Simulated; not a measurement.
**C2H8ClOSbSi: one molecule under many settings**

How do the results and run time of C2H8ClOSbSi respond when the settings are drawn wide?

Computed with an electronic-structure code, Gaussian basis. Level: the settings change from run to run.

### Step 1. The geometry

The geometry comes from an earlier relaxation with PBE0-D4 in a triple-zeta def2 set; it is a stationary point, not always the lowest conformer. Sb takes a core potential in def2 sets; no spin-orbit term is included.

SMILES `CC[O][Sb]([SiH3])[Cl]`, 14 atoms, charge 0, spin multiplicity 1.

Atoms are counted from 1 here; the program's logs count them from 0.

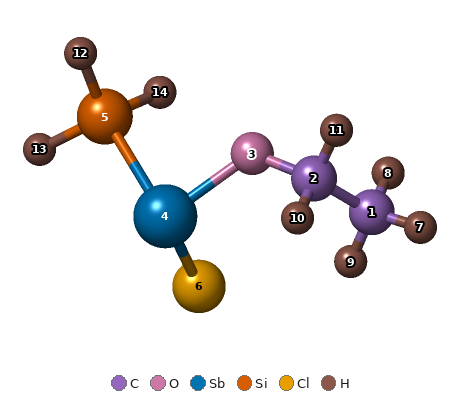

The geometry (carbon purple, oxygen pink, antimony blue, silicon orange, chlorine amber, hydrogen brown); atoms are numbered from 1 in the order of the file.

### Step 2. RPBE/STO-3G

Set apart from the defaults: multiplicity 3, D4 dispersion.

Contents of in.yaml:

```yaml
crystal:
  periodic: [false, false, false]
  atoms:
    - {symbol: C, position_ang: [-0.455898, -0.908395, 2.133156]}
    - {symbol: C, position_ang: [0.835935, -0.556712, 1.431586]}
    - {symbol: O, position_ang: [0.624008, -0.275744, 0.057857]}
    - {symbol: Sb, position_ang: [0.414939, 1.574728, -0.540011]}
    - {symbol: Si, position_ang: [0.048930, 0.714003, -2.956365]}
    - {symbol: Cl, position_ang: [-1.928118, 1.850287, -0.230913]}
    - {symbol: H, position_ang: [-0.259547, -1.190607, 3.170994]}
    - {symbol: H, position_ang: [-0.942242, -1.747083, 1.631510]}
    - {symbol: H, position_ang: [-1.148468, -0.064049, 2.129712]}
    - {symbol: H, position_ang: [1.324652, 0.288934, 1.938307]}
    - {symbol: H, position_ang: [1.534409, -1.399323, 1.474388]}
    - {symbol: H, position_ang: [1.344316, 0.264468, -3.532825]}
    - {symbol: H, position_ang: [-0.489418, 1.830408, -3.776611]}
    - {symbol: H, position_ang: [-0.916398, -0.409915, -2.901984]}
basis:
  gaussian: {orbitals: STO-3G}
magnetization: {spin_polarized: true, initial_magnetization: 2}
hamiltonian: {xc: {name: RPBE}, dispersion: d4}
```

Launch:

```sh
> dft run in.yaml --threads 2 --pin off --events-out ev --progress --plain --max-ram 31744MiB --backend cpu
```

What it wrote:

```text
Functional definition: RPBE
  name "RPBE"
  cite "Hammer, Hansen & Nørskov, Phys. Rev. B 59, 7413 (1999) doi:10.1103/PhysRevB.59.7413"
  cite "Perdew, Burke & Ernzerhof, Phys. Rev. Lett. 77, 3865 (1996) doi:10.1103/PhysRevLett.77.3865"
  parameter kappa = 0.804
  parameter beta = 0.06672455060314922
  exchange = rpbe_x(kappa = kappa, mu = beta*pi^2/3)
  correlation = pbe_c(beta = beta)
801 factors; integrals over basis functions are off by at most 3.8e-5 eV
mean field evaluation 1: about -194521.1962 eV, gradient 1.7e1 eV
mean field evaluation 2: about -194505.1993 eV, gradient 4.0e1 eV
mean field evaluation 4: about -194523.3435 eV, gradient 1.0e1 eV
mean field evaluation 8: about -194524.2990 eV, gradient 3.6e-1 eV
mean field evaluation 16: about -194524.1839 eV, gradient 2.8e-4 eV
mean field evaluation 32: about -194520.9310 eV, gradient 5.1e0 eV
mean field -194524.18388498 eV, -7148.6319045454 hartree, gradient 1.0e-5 eV, S^2 2.001450; 6 other end points of the search recorded, 0 dependent functions left out
reference -194524.18391538 eV, -7148.6319056628 hartree; 56, 54 occupied and 12, 14 virtual orbitals, 801 factors
Total energy: -194525.43427198 eV, -7148.6778554202 hartree
```

Run time: 4.6 s. Hardware: 2 threads of AMD EPYC 7R13, shared host.

⟨S²⟩ 2.001.

### Step 3. RPBE/def2-mTZVPP

Options: charge +1, multiplicity 2, D4 dispersion.

in.yaml, as its differences from that of step 2:

```diff
@@ -18,4 +18,6 @@
 basis:
-  gaussian: {orbitals: STO-3G}
-magnetization: {spin_polarized: true, initial_magnetization: 2}
+  gaussian: {orbitals: def2-mTZVPP}
+total_charge: 1
+magnetization: {spin_polarized: true, initial_magnetization: 1}
 hamiltonian: {xc: {name: RPBE}, dispersion: d4}
+output: {forces: true}
```

Launched as before.

What it wrote (excerpt; [...] marks lines left out):

```text
Functional definition: RPBE
  name "RPBE"
  cite "Hammer, Hansen & Nørskov, Phys. Rev. B 59, 7413 (1999) doi:10.1103/PhysRevB.59.7413"
  cite "Perdew, Burke & Ernzerhof, Phys. Rev. Lett. 77, 3865 (1996) doi:10.1103/PhysRevLett.77.3865"
[...]
1861 factors; their error is unknown
[...]
mean field -31183.80936802 eV, -1145.9838571296 hartree, gradient 2.3e-5 eV, S^2 0.752297; 6 other end points of the search recorded, 0 dependent functions left out
[...]
reference -31183.80942003 eV, -1145.9838590409 hartree; 41, 40 occupied and 151, 152 virtual orbitals, 1861 factors
Total energy: -31184.94506203 eV, -1146.0255931147 hartree
Atom 0 at    -0.455898    -0.908395     2.133156 Å, force    -0.258585     0.020902     0.010263 eV/Å
Atom 1 at     0.835935    -0.556712     1.431586 Å, force     0.141818    -0.798423     1.362273 eV/Å
[...]
Atom 4 at     0.048930     0.714003    -2.956365 Å, force    -0.220721    -0.401081    -1.773164 eV/Å
Atom 5 at    -1.928118     1.850287    -0.230913 Å, force     0.135016     0.183910     0.092881 eV/Å
Atom 6 at    -0.259547    -1.190607     3.170994 Å, force     0.075801    -0.053830     0.204759 eV/Å
Atom 7 at    -0.942242    -1.747083     1.631510 Å, force    -0.109296    -0.241455    -0.081029 eV/Å
Atom 8 at    -1.148468    -0.064049     2.129712 Å, force    -0.185757     0.207799     0.069250 eV/Å
Atom 9 at     1.324652     0.288934     1.938307 Å, force     0.108097     0.123415     0.004422 eV/Å
Atom 10 at     1.534409    -1.399323     1.474388 Å, force     0.182301    -0.144613    -0.089298 eV/Å
Atom 11 at     1.344316     0.264468    -3.532825 Å, force     0.261274     0.055445     0.328803 eV/Å
Atom 12 at    -0.489418     1.830408    -3.776611 Å, force    -0.033770     0.263600     0.248095 eV/Å
Atom 13 at    -0.916398    -0.409915    -2.901984 Å, force    -0.089888    -0.040774     0.394701 eV/Å
Dipole moment:     0.427546     0.029965    -0.213882 e Å
```

Wall time 12 s (2 threads of AMD EPYC 7R13, shared host); peak memory 0.45 GiB.

Largest force 1.831 eV/Å, ⟨S²⟩ 0.752.

### Step 4. B3LYP5/def2-TZVPP

in.yaml, as its differences from that of step 3:

```diff
@@ -18,6 +18,3 @@
 basis:
-  gaussian: {orbitals: def2-mTZVPP}
-total_charge: 1
-magnetization: {spin_polarized: true, initial_magnetization: 1}
-hamiltonian: {xc: {name: RPBE}, dispersion: d4}
-output: {forces: true}
+  gaussian: {orbitals: def2-TZVPP}
+hamiltonian: {xc: {name: B3LYP5}}
```

Launch:

```sh
> dft run in.yaml --threads 2 --pin off --events-out ev --progress --plain --max-ram 31744MiB --backend cuda --devices 0, --max-vram 18GiB
```

What it wrote (excerpt; [...] marks lines left out):

```text
Functional definition: B3LYP5
  name "B3LYP5"
  cite "Stephens, Devlin, Chabalowski & Frisch, J. Phys. Chem. 98, 11623 (1994) doi:10.1021/j100096a001"
  cite "Becke, Phys. Rev. A 38, 3098 (1988) doi:10.1103/PhysRevA.38.3098"
  cite "Lee, Yang & Parr, Phys. Rev. B 37, 785 (1988) doi:10.1103/PhysRevB.37.785"
  cite "Vosko, Wilk & Nusair, Can. J. Phys. 58, 1200 (1980) doi:10.1139/p80-159"
[...]
2023 factors; their error is unknown
[...]
mean field -31188.29507508 eV, -1146.1487038235 hartree, gradient 8.2e-5 eV, S^2 0.000000; 0 other end points of the search recorded, 0 dependent functions left out
reference -31188.29542108 eV, -1146.1487165389 hartree; 41, 41 occupied and 298, 298 virtual orbitals, 2023 factors
Total energy: -31188.29542108 eV, -1146.1487165389 hartree
```

It took 2.2 s on 1 × H100 (card shared with other runs) with 2 threads of AMD EPYC 7R13, shared host; peak host memory 0.85 GiB.

### Step 5. BLYP/def2-TZVPD

Set apart from the defaults: a point charge of -1.00 e beside it.

in.yaml, as its differences from that of step 4:

```diff
@@ -18,3 +18,4 @@
 basis:
-  gaussian: {orbitals: def2-TZVPP}
-hamiltonian: {xc: {name: B3LYP5}}
+  gaussian: {orbitals: def2-TZVPD, point_charges: [{charge: -1.00, position_ang: [4.267, -0.578, -0.403]}]}
+hamiltonian: {xc: {name: BLYP}}
+output: {forces: true}
```

Launched as before.

What it wrote (excerpt; [...] marks lines left out):

```text
Functional definition: BLYP
  name "BLYP"
  cite "Becke, Phys. Rev. A 38, 3098 (1988) doi:10.1103/PhysRevA.38.3098"
  cite "Lee, Yang & Parr, Phys. Rev. B 37, 785 (1988) doi:10.1103/PhysRevB.37.785"
[...]
1908 factors; their error is unknown
[...]
mean field -31190.42465945 eV, -1146.2269646055 hartree, gradient 7.7e-6 eV, S^2 0.000000; 0 other end points of the search recorded, 0 dependent functions left out
[...]
reference -31190.42514479 eV, -1146.2269824415 hartree; 41, 41 occupied and 290, 290 virtual orbitals, 1908 factors
Total energy: -31190.42514479 eV, -1146.2269824415 hartree
Atom 0 at    -0.455898    -0.908395     2.133156 Å, force    -0.308202    -0.034173     0.138245 eV/Å
Atom 1 at     0.835935    -0.556712     1.431586 Å, force     0.559366    -0.148704     0.460318 eV/Å
Atom 2 at     0.624008    -0.275744     0.057857 Å, force    -0.328113    -0.423029    -0.473395 eV/Å
[...]
Atom 4 at     0.048930     0.714003    -2.956365 Å, force     0.270773    -0.172453    -0.147944 eV/Å
Atom 5 at    -1.928118     1.850287    -0.230913 Å, force    -1.240882     0.231600     0.158438 eV/Å
Atom 6 at    -0.259547    -1.190607     3.170994 Å, force     0.037963    -0.075477     0.233756 eV/Å
Atom 7 at    -0.942242    -1.747083     1.631510 Å, force    -0.129949    -0.186839    -0.074356 eV/Å
Atom 8 at    -1.148468    -0.064049     2.129712 Å, force    -0.176100     0.124939     0.038215 eV/Å
Atom 9 at     1.324652     0.288934     1.938307 Å, force     0.135577     0.064290     0.066212 eV/Å
Atom 10 at     1.534409    -1.399323     1.474388 Å, force     0.206924    -0.021091    -0.084195 eV/Å
Atom 11 at     1.344316     0.264468    -3.532825 Å, force    -0.015550    -0.010361    -0.082867 eV/Å
Atom 12 at    -0.489418     1.830408    -3.776611 Å, force    -0.108479     0.072282    -0.128710 eV/Å
Atom 13 at    -0.916398    -0.409915    -2.901984 Å, force    -0.119418    -0.059971    -0.086265 eV/Å
Dipole moment:     1.051897    -0.135439     0.116318 e Å
```

Wall time 2.9 s (1 × H100 (card shared with other runs) with 2 threads of AMD EPYC 7R13, shared host); peak host memory 0.86 GiB.

Largest force 1.481 eV/Å, dipole 5.12 D.

### Step 6. MP2/ANO-RCC-VTZP

Set apart from the defaults: atoms shaken by 0.08 Å, the search for lower states set to off.

Contents of in.yaml:

```yaml
crystal:
  periodic: [false, false, false]
  atoms:
    - {symbol: C, position_ang: [-0.510586, -0.916499, 2.078726]}
    - {symbol: C, position_ang: [0.850814, -0.532295, 1.374004]}
    - {symbol: O, position_ang: [0.791967, -0.230774, -0.054959]}
    - {symbol: Sb, position_ang: [0.391685, 1.702677, -0.540271]}
    - {symbol: Si, position_ang: [-0.034724, 0.675048, -2.944461]}
    - {symbol: Cl, position_ang: [-1.852120, 1.812342, -0.307780]}
    - {symbol: H, position_ang: [-0.173542, -1.157413, 3.145898]}
    - {symbol: H, position_ang: [-0.965983, -1.782560, 1.620809]}
    - {symbol: H, position_ang: [-1.185211, -0.058006, 2.203027]}
    - {symbol: H, position_ang: [1.388308, 0.218799, 2.014969]}
    - {symbol: H, position_ang: [1.456422, -1.529494, 1.569574]}
    - {symbol: H, position_ang: [1.329220, 0.126041, -3.505872]}
    - {symbol: H, position_ang: [-0.537342, 1.837484, -3.813065]}
    - {symbol: H, position_ang: [-0.861242, -0.397081, -2.763862]}
basis:
  gaussian: {orbitals: ANO-RCC-VTZP}
hamiltonian: {xc: {name: HF}}
correlation: {method: mp2}
scf: {lower_state_search: off}
output: {forces: true}
```

Launched as before.

What it wrote:

```text
Functional definition: HF
  name "HF"
  cite "Fock, Z. Phys. 61, 126 (1930) doi:10.1007/BF01340294"
  parent pbe
  exchange = exact_x
  correlation = 0
these checks for a lower state are left out or cut short: starts, cluster_reference, orbital_swaps, neighbouring_geometries, increment
2110 factors; integrals over basis functions are off by at most 1.1e-3 eV
mean field evaluation 1: about -200918.6675 eV, gradient 4.2e1 eV
mean field evaluation 2: about -200918.8541 eV, gradient 4.2e1 eV
mean field evaluation 4: about -200923.4895 eV, gradient 6.3e0 eV
mean field evaluation 8: about -200923.6293 eV, gradient 5.1e-1 eV
mean field -200923.63051365 eV, -7383.8072304483 hartree, gradient 1.8e-6 eV, S^2 0.000000; 0 other end points of the search recorded, 0 dependent functions left out
31 core orbitals not correlated: weight in the atoms' cores, before any rotation towards them, 1.000 or more for the frozen orbitals, at most 0.000 for the correlated occupied ones
reference -200923.63051365 eV, -7383.8072304483 hartree; 24, 24 occupied and 283, 283 virtual orbitals, 2110 factors
second order -40.43412278 eV of doubles, -0.00000000 eV of singles
the calculation of the forces begins
mean field evaluation 16: about -200923.3813 eV, gradient 1.3e0 eV
Total energy: -200964.06463642 eV, -7385.2931570530 hartree
Relativity: scalar
Atom 0 at    -0.510586    -0.916499     2.078726 Å, force     1.714865     1.171365     1.227944 eV/Å
Atom 1 at     0.850814    -0.532295     1.374004 Å, force     0.315291    -2.259648     1.128795 eV/Å
Atom 2 at     0.791967    -0.230774    -0.054959 Å, force    -0.285666     0.575943     1.522270 eV/Å
Atom 3 at     0.391685     1.702677    -0.540271 Å, force     1.813626    -1.371533    -0.734960 eV/Å
Atom 4 at    -0.034724     0.675048    -2.944461 Å, force     3.191629     2.484062    -0.641382 eV/Å
Atom 5 at    -1.852120     1.812342    -0.307780 Å, force    -1.786817     0.048739     0.355797 eV/Å
Atom 6 at    -0.173542    -1.157413     3.145898 Å, force    -0.577292     0.001186    -1.397294 eV/Å
Atom 7 at    -0.965983    -1.782560     1.620809 Å, force    -0.195287     0.026333    -0.092920 eV/Å
Atom 8 at    -1.185211    -0.058006     2.203027 Å, force    -0.004524    -0.394345    -0.458646 eV/Å
Atom 9 at     1.388308     0.218799     2.014969 Å, force    -0.528012    -0.179398    -0.952844 eV/Å
Atom 10 at     1.456422    -1.529494     1.569574 Å, force    -0.745815     2.001543    -1.120756 eV/Å
Atom 11 at     1.329220     0.126041    -3.505872 Å, force    -1.243452     0.628689     0.428295 eV/Å
Atom 12 at    -0.537342     1.837484    -3.813065 Å, force     0.154808    -0.910237     0.453100 eV/Å
Atom 13 at    -0.861242    -0.397081    -2.763862 Å, force    -1.823353    -1.822699     0.282600 eV/Å
Dipole moment:     0.230305     0.154894     0.067737 e Å
Checks for a lower state left out: starts, cluster_reference, orbital_swaps, neighbouring_geometries, increment
```

Run time: 16 s. Hardware: 1 × H100 (card shared with other runs) with 2 threads of AMD EPYC 7R13, shared host; peak host memory 1.9 GiB.

Largest force 4.095 eV/Å, dipole 1.37 D.

(Continued in part 2 of 2.)
